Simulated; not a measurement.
# Angle-resolved view of the (111) face of fcc Al (5-atom slab), part 2 of 2

Aim: the bands that angle-resolved photoemission would see on the (111) face of fcc Al (5-atom slab), and the vacuum level.

From the literature, measured:
- Work function, clean Al(111): 4.24 eV (quoted literature experimental value). Quoted in “Microstructure, Corrosion and Mechanical Properties of TiC Particles/Al-5Mg Composite Fillers for Tungsten Arc Welding of 5083 Aluminum Alloy”, 2019, pmc:6766326.

DFT, PBEsol, plane-wave PAW, scalar-relativistic; PAW set soft_1.

So far, work function, upper face (eV): step 2 (relaxation) 4.18.

## (3) Layer-resolved bands, DOS and potential

This is the main run. States are solved along the surface zone's path and weighed by where they lie along the normal, since photoemission sees the top layers.

Contents of input.yaml:

```yaml
crystal:
  lattice:
    - [2.8637824638, 0.0, 0.0]
    - [1.4318912319, 2.4801083646, 0.0]
    - [0.0, 0.0, 23.3530743609]
  atoms:
    - { symbol: Al, position: [0.0, 0.0, 0.6988560322] }
    - { symbol: Al, position: [0.6666666667, 0.6666666667, 0.5985121814] }
    - { symbol: Al, position: [0.3333333333, 0.3333333333, 0.5] }
    - { symbol: Al, position: [0.0, 0.0, 0.4014878186] }
    - { symbol: Al, position: [0.6666666667, 0.6666666667, 0.3011439678] }
kpoints:
  mp_grid: { grid: [18, 18, 1] }
scf:
  occupations: { method: fermi_dirac, width: 0.05 }
  n_extra_bands: 8
hamiltonian:
  xc: pbesol
  pseudopotentials: { kind: paw, paw: { folder: soft_1 }, xc_functional: pbe }
output:
  forces: true
  write_potential: true
  volumetric_format: []
  dos:
    projected: true
    de: 0.05
    e_range: [-30, 12]
    method: { smearing: { sigma: 0.15, scheme: gaussian } }
  eigenstates:
    kpoints:
      - [-0.33333333, 0.33333333, 0.0]
      - [-0.36666667, 0.31666667, 0.0]
      - [-0.4, 0.3, 0.0]
      - [-0.43333333, 0.28333333, 0.0]
      - [-0.46666667, 0.26666667, 0.0]
      - [0.5, 0.25, 0.0]
      # [... 40 more points ...]
      - [-0.36666667, 0.26666667, 0.0]
      - [-0.35, 0.3, 0.0]
    e_range: [-8.0, 4.0]
    unfold:
      supercell_matrix: [[1, 0, 0], [0, 1, 0], [0, 0, 1]]
      layers:
        axis: 3
        edges: [0.129861, 0.426116, 0.426216, 0.573784, 0.573884, 0.870139]
```

Run with:

```bash
> dft run input.yaml --threads 4 --pin off --max-ram 11264MiB --backend cpu --events-out ev --progress --plain --runs-dir out
```

Numbers of over 12 decimals in the logs are rounded to 6 here.

Log:

```text
[...]
Crystal: 5 atoms, lattice volume = 165.865 Å³
Basis set: ecut = 420 eV, 3271 PW (Γ), exchange–correlation on 40×40×320 points (8 copies of the dense FFT grid, shifted against one another)
Bands: 16, of which v1, the nominal top of the filled ones, is band 8 counted from 1 (7 counted from 0)
Symmetry: 12 space group operations
[...]
k-points: 37 of 324
[...]
SCF iter   1: F=—  HF=-2622.633668 eV  |F-HF|=—  |Δ(HF+E_count)|=         —  Δρ=1.98e-2  dr2=6.69e0  ethr=3.10e-3  ⟨swp⟩=10.4  Hψ=5208  notcnv=0  defer=5
[...]
SCF iter   8: F=-2621.871090 eV  HF=-2621.871090 eV  |F-HF|=1.01e-8  |Δ(HF+E_count)|=   1.78e-8  Δρ=9.20e-7  dr2=1.12e-8  ethr=6.67e-10  ⟨swp⟩=19.1  Hψ=5195  notcnv=0
SCF 1 converged in 8 iterations: F = -2621.871090 eV  dr2 = 1.12e-8
[...]
NSCF: frozen V_eff on 48 k-points
[...]
SCF converged after 8 iterations
Free energy (F): -2621.871090 eV
[...]
Internal energy: -2621.855702 eV  (E = F + TS)
E sigma→0 (E₀):  -2621.863396 eV
Entropy (-TS):   -0.015388 eV (-3.078 meV/atom)
Fermi energy:    1.870787 eV
[...]
--- Forces (eV/Å), atoms counted from 1 ---
  atom   1  Al    -0.00000000     0.00000000    -0.01473523
  atom   2  Al    -0.00000000     0.00000000     0.01840320
  atom   3  Al     0.00000000    -0.00000000     0.00000000
  atom   4  Al     0.00000000    -0.00000000    -0.01840320
  atom   5  Al     0.00000000    -0.00000000     0.01473523
  max |Σ_I F_I| component: 3.47e-18 eV/Å
--- Band table (eV; the first three rows and the last of 37) ---
  k-point 0: bands = [... 4 lower, -3.6731, -1.6569, 0.8039, 3.1506, 4.9886, 6.1089, 6.2728, 8.2828, ... 4 higher]
  k-point 1: bands = [... 4 lower, -3.6003, -1.5875, 0.8732, 3.2188, 5.0588, 6.1805, 6.3441, 8.3481, ... 4 higher]
  k-point 2: bands = [... 4 lower, -3.3822, -1.3795, 1.0801, 3.4213, 5.2664, 6.3921, 6.5543, 8.4921, ... 4 higher]
  k-point 36: bands = [... 4 lower, -0.5151, -0.5151, 0.3141, 0.3141, 0.8269, 1.6011, 2.5465, 2.5465, ... 4 higher]
```

The job ended after 4.5 s (4 threads of Arm Neoverse V1, shared host; peak memory 0.45 GiB; 17 s of CPU time).

Numbers from this step:

| Property | Result |
| --- | --- |
| free energy | -2621.8711 eV |
| energy at zero smearing | -2621.8634 eV |
| smearing term TS | 0.01539 eV |
| Fermi energy | 1.871 eV |
| zero of energy | Fermi level |
| share of occupied states in no projected shell | 0.0154 of the occupied states in the window |
| DOS at the Fermi level | 2.013 states/eV/cell |
| work function, upper face | 4.166 eV |
| work function, lower face | 4.166 eV |

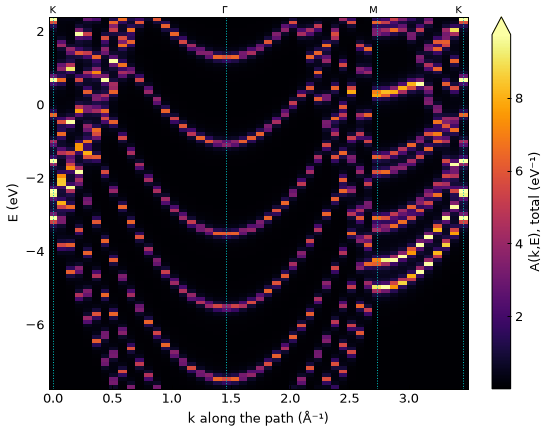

A(k,E), total over k along the path and E. Zero: Fermi level.

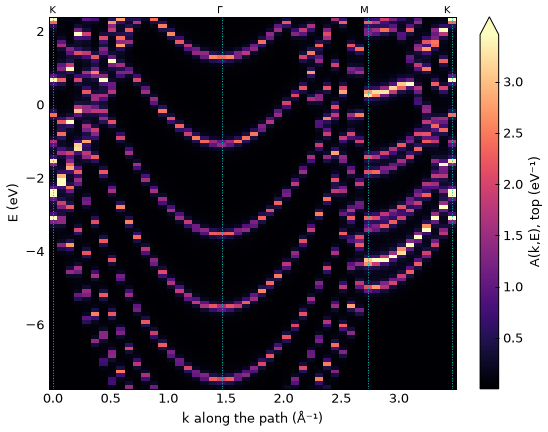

A(k,E), top over k along the path and E. Zero: Fermi level.

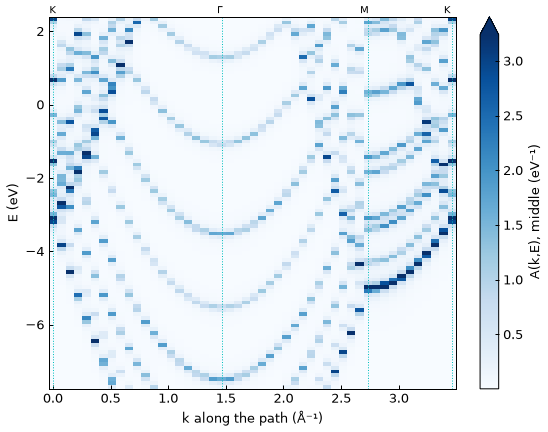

A(k,E), middle over k along the path and E. Zero: Fermi level.

Peaks of A(k,E) at the labelled points: for each region the eleven nearest the zero at most, each over 6 % of that point's highest, and the highest may be left out; weight and spread sum the levels within three half widths or 0.3 eV, so near peaks share levels. Peaks of the spectral function, the first 40 of 66 rows:

```tsv
point	weight on	E (eV)	A (1/eV)	weight near the peak	rms spread of levels (eV)
K	total	-3.12	16.16	3	0.023
K	total	-2.38	13.91	3	0.046
K	total	-1.56	12.84	2	0
K	total	-1.04	6.524	1	0
K	total	-0.26	6.242	1	0
K	total	0.68	12.7	2	0
K	total	2.3	15.77	3	0.025
K	top	-3.12	3.726	0.698	0.024
K	top	-2.38	6.197	1.31	0.045
K	top	-1.56	4.259	0.662	0
K	top	-1.04	2.44	0.375	0
K	top	-0.26	2.379	0.382	0
K	top	0.68	4.41	0.694	0
K	top	2.3	6.419	1.194	0.024
K	middle	-3.12	8.701	1.601	0.023
K	middle	-2.48	1.51	0.378	0.049
K	middle	-2.4	1.527	0.378	0.049
K	middle	-1.56	4.32	0.676	0
K	middle	-1.04	1.643	0.25	0
K	middle	-0.26	1.48	0.236	0
K	middle	0.68	3.867	0.61	0
K	middle	2.32	3.076	0.611	0.026
Γ	total	-7.5	6.163	1	0
Γ	total	-5.54	6.338	1	0
Γ	total	-3.52	6.228	1	0
Γ	total	-1.06	6.256	1	0
Γ	total	1.28	6.375	1	0
Γ	top	-7.5	2.181	0.354	0
Γ	top	-5.54	2.556	0.403	0
Γ	top	-3.52	2.253	0.362	0
Γ	top	-1.06	2.461	0.393	0
Γ	top	1.28	2.585	0.406	0
Γ	middle	-7.5	1.796	0.292	0
Γ	middle	-5.54	1.224	0.193	0
Γ	middle	-3.52	1.721	0.276	0
Γ	middle	-1.06	1.324	0.212	0
Γ	middle	1.28	1.145	0.18	0
M	total	-5.02	11.96	2	0.012
M	total	-4.3	11.36	2	0.018
M	total	-3.38	6.544	2	0.138
```

The DOS has structure finer than the step of the table below, so its rows give means over 0.5 eV, whole bins alone (the curve runs from -12.7 to 2.73 eV). Peaks (eV: height): total -2.98: 2.23, -2.27: 2.29, -0.97: 2.75, -0.17: 2.62, 0.42: 2.41, 1.52: 2.80, 2.12: 3.31; Al 3p -3.48: 1.55, -2.98: 1.62, -2.27: 1.80, -1.57: 1.53, -0.97: 1.81, -0.17: 1.73, 2.12: 2.17; Al 3s -5.47: 0.739, -3.58: 0.659, -0.97: 0.850, -0.28: 0.791, 0.53: 0.723, 1.43: 0.833, 2.12: 0.822.

Table of DOS by E, zero at the Fermi level; means over each step; values in states/eV/cell:

```tsv
E (eV)	total	Al 3p	Al 3s
-11.5	3.9e-5	5.5e-6	3.3e-5
-11.0	0.0868	0.0186	0.0682
-10.5	0.310	0.115	0.195
-10.0	0.533	0.260	0.273
-9.5	0.621	0.354	0.266
-9.0	0.762	0.457	0.304
-8.5	0.853	0.530	0.321
-8.0	0.997	0.650	0.344
-7.5	1.11	0.714	0.389
-7.0	1.17	0.755	0.412
-6.5	1.34	0.886	0.444
-6.0	1.11	0.736	0.368
-5.5	1.66	1.06	0.587
-5.0	1.40	0.869	0.518
-4.5	1.67	1.09	0.560
-4.0	1.50	0.990	0.489
-3.5	1.90	1.32	0.552
-3.0	2.00	1.46	0.514
-2.5	1.89	1.45	0.404
-2.0	1.80	1.32	0.446
-1.5	1.78	1.26	0.475
-1.0	2.19	1.41	0.708
-0.5	2.14	1.36	0.686
0.0	2.24	1.55	0.587
0.5	2.30	1.50	0.673
1.0	2.01	1.32	0.549
1.5	2.61	1.64	0.769
2.0	2.86	1.89	0.708
```

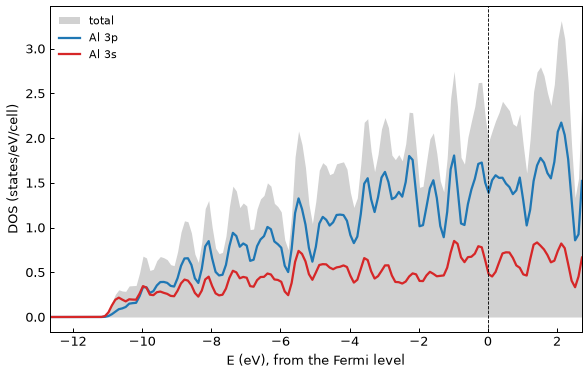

DOS, plotted against E.

Sums over each group's atoms; a table of it gives point samples, which can step over narrow peaks. DOS of the group against E, zero at the Fermi level; 7 of 8 lines; values in states/eV:

```tsv
E (eV)	other layers: Al 3p	layer 2: Al 3p	layer 3: Al 3p	layer 1: Al 3p	other layers: Al 3s	layer 1: Al 3s	layer 2: Al 3s
-12	0	0	0	0	0	0	0
-10	0.0914	0.0589	0.102	0.0325	0.122	0.0431	0.0789
-8	0.286	0.181	0.147	0.104	0.148	0.0766	0.0719
-6	0.292	0.164	0.179	0.128	0.164	0.0931	0.0704
-4	0.391	0.192	0.197	0.199	0.208	0.108	0.101
-2	0.490	0.222	0.209	0.268	0.179	0.0950	0.0840
0	0.607	0.254	0.244	0.353	0.214	0.108	0.106
2	0.844	0.383	0.240	0.461	0.290	0.142	0.148
```

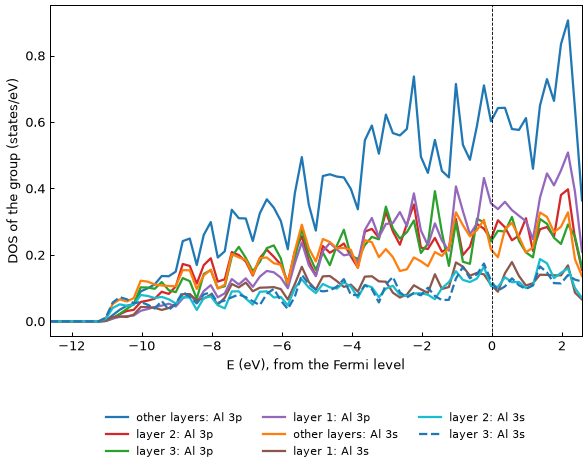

DOS of the group against E.

This run's widths, added to any smearing of the DOS itself: Gaussian 0.3 eV, Lorentzian 0.2 eV. Table of intensity by binding energy, zero at the Fermi level; values in % of the maximum within 13 eV:

```tsv
binding energy (eV)	21.2 eV	150 eV	1486.7 eV	5950 eV	8047.8 eV
0	52.6	53.1	50.8	50.0	49.9
2	79.7	81.5	71.6	67.7	67.3
4	73.8	72.5	74.0	73.7	73.7
6	57.4	55.9	58.6	58.6	58.6
8	47.2	44.9	49.5	50.1	50.1
10	27.8	24.3	34.7	37.4	37.7
12	-	0.827	1.06	1.12	1.12
```

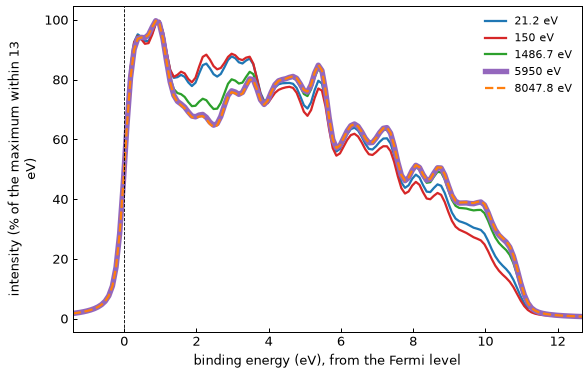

Intensity against binding energy.

Maxima picked by a test of local sharpness, so broad peaks and shoulders can be missing; peaks within 0.45 eV of a curve's cut are left out. Valence peaks, by row, the first 40 of 57 rows:

```tsv
photon energy (eV)	binding energy (eV)	height (% of the maximum within 13 eV)	main shell	its share (%)
21.2	8.7	45.08	Al 3s	59.02
21.2	8.1	48.29	Al 3s	55.25
21.2	7.25	60.52	Al 3s	55.93
21.2	6.35	63.97	Al 3s	53.35
21.2	5.4	79.99	Al 3s	55.89
21.2	4.55	78.9	Al 3s	53.58
21.2	3.45	87.12	Al 3p	52.42
21.2	3	87.83	Al 3p	55.96
21.2	2.25	85.55	Al 3p	60.3
21.2	1.6	81.63	Al 3p	54.66
21.2	0.95	100	Al 3s	51.92
21.2	0.4	95.23	Al 3s	50.82
150	8.7	42.15	Al 3s	51.4
150	8.1	45.84	Al 3p	52.82
150	7.25	57.84	Al 3p	51.59
150	6.35	61.94	Al 3p	54.58
150	5.4	77.44	Al 3p	52.54
150	4.6	77.6	Al 3p	54.84
150	3.45	87.84	Al 3p	60.94
150	3	88.72	Al 3p	64.43
150	2.25	88.53	Al 3p	68.54
150	1.6	82.76	Al 3p	62.83
150	0.95	100	Al 3p	57.39
150	0.35	94.65	Al 3p	59.07
1487	8.7	49.37	Al 3s	84.69
1487	8.1	50.84	Al 3s	82.72
1487	7.25	63.45	Al 3s	82.89
1487	6.35	65.22	Al 3s	81.53
1487	5.4	83.87	Al 3s	83.21
1487	4.65	80.65	Al 3s	82.28
1487	3.5	82.81	Al 3s	78.47
1487	3	80.2	Al 3s	75.68
1487	2.2	73.69	Al 3s	72.77
1487	0.9	100	Al 3s	81.55
1487	0.4	94.65	Al 3s	80.59
5950	9.85	39.1	Al 3s	96.72
5950	8.7	50.76	Al 3s	95.24
5950	8.1	51.48	Al 3s	94.55
5950	7.25	64.1	Al 3s	94.59
5950	6.35	65.18	Al 3s	94.11
```

The planar mean, electrostatic potential oscillates, so the rows of the table below give means over windows of 1.17 Å about each position, cut where the curve ends. Its maxima inside the range that stand out by 2 % of the span (Å: eV): 7.0: -5.42, 8.2: -0.392, 9.3: -5.54, 10.5: -0.596, 11.7: -5.50, 12.8: -0.596, 14.0: -5.54, 15.2: -0.392, 16.3: -5.42. Its minima: 6.7: -6.09, 7.4: -6.08, 9.0: -6.19, 9.8: -6.16, 11.4: -6.13, 12.0: -6.13, 13.6: -6.16, 14.3: -6.19, 15.9: -6.08, 16.6: -6.09.

From the Fermi level. The planar mean, electrostatic potential by z; means over each step:

```tsv
z (Å)	planar mean, electrostatic potential (eV)
0.58	4.17
1.75	4.17
2.92	4.16
4.09	4.12
5.26	3.25
6.43	-3.62
7.60	-4.08
8.77	-3.99
9.95	-4.18
11.11	-4.20
12.29	-4.00
13.45	-4.38
14.62	-3.79
15.79	-4.28
16.96	-3.33
18.13	3.35
19.30	4.12
20.48	4.16
21.64	4.17
22.81	4.17
```

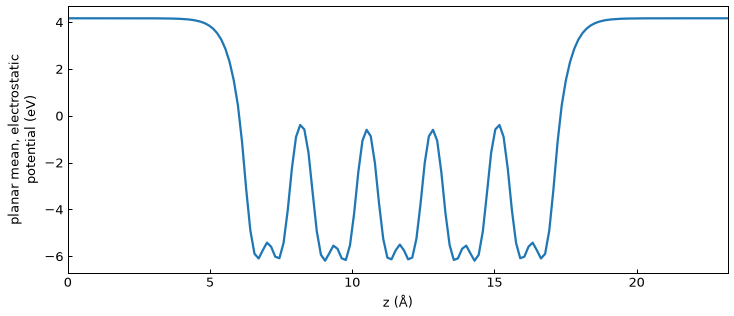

Planar mean, electrostatic potential against z.

Shapes are the site's partial DOS without matrix elements, which overweights lines from ligand s bands. Intensity against emission energy less the core level's binding energy, zero at the Fermi level; read off at these points; values in % of the unpolarised maximum:

```tsv
emission energy less the core level's binding energy (eV)	Al K-beta	Al K-beta, E along x	Al K-beta, E along y	Al K-beta, E along z	Al L2,3
-12.0	1.60	1.65	1.65	1.51	0.0598
-11.0	5.31	5.39	5.39	5.12	12.1
-10.0	18.8	19.2	19.2	17.9	37.3
-9.0	33.5	34.4	34.4	31.7	45.2
-8.0	44.9	47.2	47.2	40.3	49.5
-7.0	56.0	57.9	57.9	52.0	62.1
-6.0	61.7	66.9	66.9	51.1	62.6
-5.0	70.6	77.4	77.4	56.9	81.3
-4.0	80.1	88.4	88.4	63.4	76.7
-3.0	97.9	98.5	98.5	96.5	73.0
-2.6	100.0	100	100	99.2	66.5
-2.0	95.9	95.2	95.2	97.3	66.2
-1.0	90.4	81.8	81.8	107	95.3
0.0	53.6	47.3	47.3	60.1	51.5
1.0	7.26	6.56	6.56	7.84	0.245
```

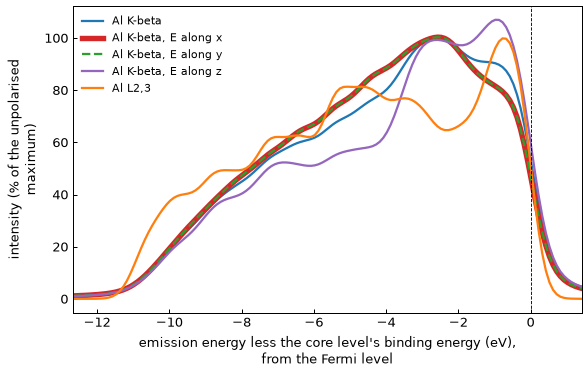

Intensity, plotted against emission energy less the core level's binding energy.

Window up to 2.7 eV. Shell moments, by row:

```tsv
element	shell	occupied states an atom	centre of occupied part (eV)	rms width of occupied part (eV)	centre up to the window's top (eV)	rms width up to the window's top (eV)
Al	3s	0.9669	-4.614	2.989	-2.993	3.722
Al	3p	1.986	-4.044	2.707	-2.381	3.411
```

Shapes are the site's partial DOS without matrix elements, which overweights lines from ligand s bands. Emission peaks, by row:

```tsv
line	energy (eV)	height (%)
Al K-beta	-2.55	100
Al K-beta, E along x	-2.55	100.3
Al K-beta, E along y	-2.55	100.3
Al K-beta, E along z	-6.8	52.32
Al K-beta, E along z	-2.6	99.27
Al K-beta, E along z	-0.95	107.1
Al L2,3	-6.45	62.67
Al L2,3	-3.5	76.9
Al L2,3	-0.75	100
```

The broadened DOS, unweighted empty DOS by E, zero at the Fermi level; read off at these points:

```tsv
E (eV)	broadened DOS, unweighted empty DOS (states/eV/cell)
-0.93	2.5e-5
-0.72	9.5e-4
-0.53	0.0168
-0.42	0.0532
-0.23	0.313
-0.03	0.961
0.17	1.73
0.38	2.17
0.57	2.26
0.68	2.23
0.88	2.12
1.07	2.09
1.27	2.28
1.48	2.53
1.68	2.63
1.77	2.66
1.98	2.79
2.17	2.74
```

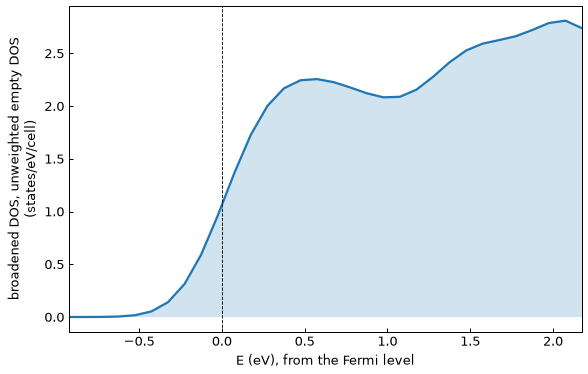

Broadened DOS, unweighted empty DOS against E.

The spectra weight each projected shell by its atomic cross section (Dirac–Hartree–Slater) and angular factor, for unpolarised light with the analyser at 54.7° from the beam. Broadening, on top of any smearing of the DOS itself: a Gaussian of 0.3 eV and a Lorentzian of 0.2 eV plus 0 times the binding energy (full widths), Fermi edge at 300 K. Each atom is damped by exp[−depth/(λ cos θ)], θ = 60° from the normal, λ from the universal curve. Curves are cut 10 eV under the photon energy, above any shell that the free atom's threshold puts out of reach, or at the lower edge of the window: 11.2 eV at 21.2 eV, 12.7 eV at 150 eV, 12.7 eV at 1486.7 eV, 12.7 eV at 5950 eV and 12.7 eV at 8047.8 eV. Dipole terms alone, which is rough above 3 keV; no background, satellites or final-state effects.

Share of each shell in the spectrum's area (%), by photon energy:

```tsv
shell	21.2 eV	150 eV	1486.7 eV	5950 eV	8047.8 eV
Al 3s	51.9	43.2	81.0	93.9	95.4
Al 3p	48.1	56.8	19.0	6.1	4.6
```

Regions along c: top from 13.4 to 20.3 Å, middle from 10.0 to 13.4 Å.

States with weight above 0.08 nearest the zero at K of the zone, within the window kept, -7.9 to 2.4 eV (levels that the program groups as degenerate share a row):

```tsv
E (eV)	weight, total	weight, top	weight, middle
-3.13	2.00	0.43	1.14
-3.08	1.00	0.27	0.47
-2.48	1.00	0.41	0.18
-2.39	2.00	0.90	0.20
-1.56	2.00	0.66	0.68
-1.04	1.00	0.38	0.25
-0.27	1.00	0.38	0.24
0.68	2.00	0.69	0.61
2.30	2.00	0.84	0.32
2.35	1.00	0.36	0.29
```

States with weight above 0.08 nearest the zero at Γ of the zone, within the window kept, -7.9 to 2.4 eV (levels that the program groups as degenerate share a row):

```tsv
E (eV)	weight, total	weight, top	weight, middle
-7.51	1.00	0.35	0.29
-5.54	1.00	0.40	0.19
-3.53	1.00	0.36	0.28
-1.07	1.00	0.39	0.21
1.28	1.00	0.41	0.18
```

States with weight above 0.08 nearest the zero at M of the zone, within the window kept, -7.9 to 2.4 eV (levels that the program groups as degenerate share a row):

```tsv
E (eV)	weight, total	weight, top	weight, middle
-4.32	1.00	0.42	0.15
-4.28	1.00	0.45	0.10
-3.37	1.00	0.34	0.32
-3.10	1.00	0.35	0.30
-1.86	1.00	0.36	0.27
-1.41	1.00	0.35	0.31
0.26	1.00	0.42	0.15
0.33	1.00	0.38	0.24
1.97	1.00	0.37	0.26
2.25	1.00	0.36	0.28
```

The largest force component on a free atom is 0.018 eV/Å, so the atoms are at rest for these settings too. At the Fermi level the DOS is 2.01 states/eV a cell, and on the broadened curves Al 3p holds 70 % of the total there.

## (4) Outcome

- work function: 4.17 eV

In words: The Fermi level of the (111) face of fcc Al (5-atom slab) lies 4.17 eV below the vacuum. No level with weight over 0.3 between −3.0 and 3.0 eV at the labelled points has over 36 % of its weight in the top region and under 6 % in the middle, the test used here for a surface state; levels near these limits can still be surface states of a thicker slab. At 21.2 eV the valence spectrum has its highest listed peaks within 10.8 eV at 0.4 eV (Al 3s), 0.9 eV (Al 3s), 2.2 eV (Al 3p), 3.0 eV (Al 3p) and 3.5 eV (Al 3p). At 1486.7 eV the valence spectrum has its highest listed peaks within 12.2 eV at 0.4 eV (Al 3s), 0.9 eV (Al 3s), 3.5 eV (Al 3s), 4.7 eV (Al 3s) and 5.4 eV (Al 3s). The shell named is the one with most of the intensity, cross sections included, not always the one with most states there. In the main run, from 1486.7 eV towards hard X-rays the Al 3s share grows by 14 points, as its cross section falls more slowly with photon energy than those of the shells it gains on. Against experiment, the work function is 4.17 eV here and 4.24 eV measured (quoted in “Microstructure, Corrosion and Mechanical Properties of TiC Particles/Al-5Mg Composite Fillers for Tungsten Arc Welding of 5083 Aluminum Alloy”, 2019, pmc:6766326), 0.07 eV lower in the calculation. Small or evenly spaced maxima in the DOS and spectra can be ripples of the k-mesh or the slab's few quantum-well levels. The slab's own atoms span 9.3 Å, so bulk bands appear as a few quantum-well levels, and states of the two faces can mix.

[Logs are printed without paths, hosts, clocks, repeated set-up lines and the standing remarks that a program may print on its own settings, such as how far it seeks lower states.]

[Hosts, paths, dates, database ids (printed as entryN), source tags and the programs' standing remarks are cut or masked in the printed files.]

[Maps of the electrostatic potential energy from the program leave out the sawtooth potential of an applied field or a dipole correction, so their vacuum need not be flat; work functions include it.]
